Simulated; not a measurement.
## Electronic structure of BaCeN$_{2}$ (amorphous cell) in real space

```
Ba Ce N
1.0
     7.87939    0.00000    0.00000
     0.00000    7.87939    0.00000
     0.00000    0.00000    7.87939
Ba Ce N
6 6 12
Direct
  0.40047 0.18461 0.84518
  0.03663 0.28932 0.53886
  0.26316 0.48236 0.18444
  0.11774 0.73956 0.84880
  0.60741 0.24763 0.32523
  0.59534 0.79962 0.07862
  0.01220 0.06153 0.15705
  0.56851 0.58831 0.65922
  0.76340 0.00205 0.69759
  0.89495 0.69841 0.37903
  0.32233 0.88038 0.43435
  0.80156 0.37707 0.94382
  0.11531 0.79503 0.22458
  0.25903 0.13239 0.31258
  0.89518 0.45092 0.22430
  0.49000 0.87541 0.69832
  0.82980 0.70717 0.68663
  0.84272 0.97945 0.39567
  0.52941 0.50390 0.93761
  0.73195 0.11305 0.01379
  0.08320 0.05390 0.83707
  0.68639 0.28199 0.65443
  0.47798 0.65577 0.38311
  0.04157 0.21540 0.87065
```

Not relaxed (largest force 0.5 eV/Å); computed without spin polarisation; no Hubbard U on the f states and no spin–orbit coupling.

Theory: DFT PBE, scalar-relativistic, plane waves, PAW.

In a PAW calculation such maps are meaningful between the atoms, not at the nuclei.

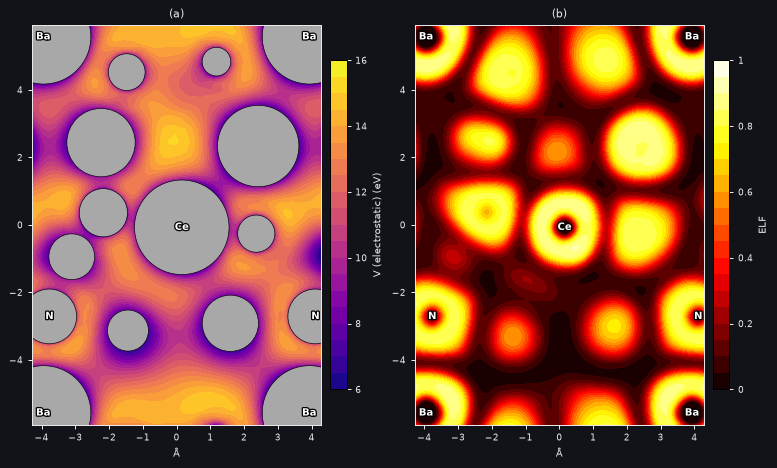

Figure 1. (a) electrostatic potential energy of an electron; (b) ELF on the (101) plane of the calculation cell. Grey discs cover the atomic cores in the potential map.

**Interpret the plot.**

Atoms in the plane: Ba, Ce and N.
Atoms just off the plane (Ba, 0.7 Å away and N, 0.4 Å away) can leave unmarked features too.
The features right at Ba and Ce lie inside the PAW spheres, where the map follows smoothed inner orbitals and isn't to be read closely.
Outside the cores the potential energy rises away from the atoms and is highest about 1.2 Å from the nearest atoms; its zero is arbitrary.

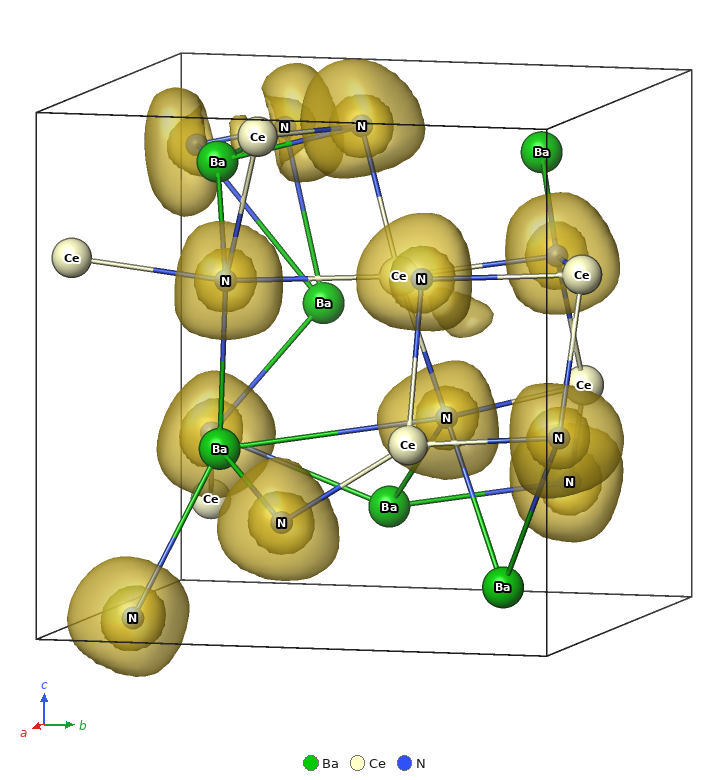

Figure 2. Isosurface of the ELF at 0.75 (yellow), seen slightly off an axis. Core shells and regions of very low density are left out. Sticks mark near contacts.

**Identify the bonds, lone pairs and shells in this picture.**

The surface consists of one region between bonded N–N atoms (shared pairs), twelve regions wrapped around N (the valence shell of each) and one pocket between the atoms, centred on no nucleus (multi-centre or interstitial), counted in one cell of 24 atoms. Any copies at cell faces, edges or corners count once. Profiles from the grid: N–N (1.34 Å): the ELF peaks at about 0.85 between the atoms. Ce–N (2.19 Å): the ELF peaks at about 0.80 in the valence shell of N, 0.6 Å from its nucleus, and drops to about 0.35 between the two atoms.

**How much charge does the calculation move between the atoms?**

Electrons move from Ba and Ce towards N. Bader charges: Ba +1.14 to +1.29, Ce +1.56 to +1.82 and N −1.60 to −0.96 e.

The PBE single point behind this (24 atoms in its input) took 63 s of wall time on 8 threads of Arm Neoverse N1, with a peak memory of 3.9 GiB. Launch command: `dft run input.yaml --threads 8 --pin off --max-ram 14336MiB --backend cpu --events-out ev --progress --plain --runs-dir out`. The host was shared, so the time is rough. The program was a development build.
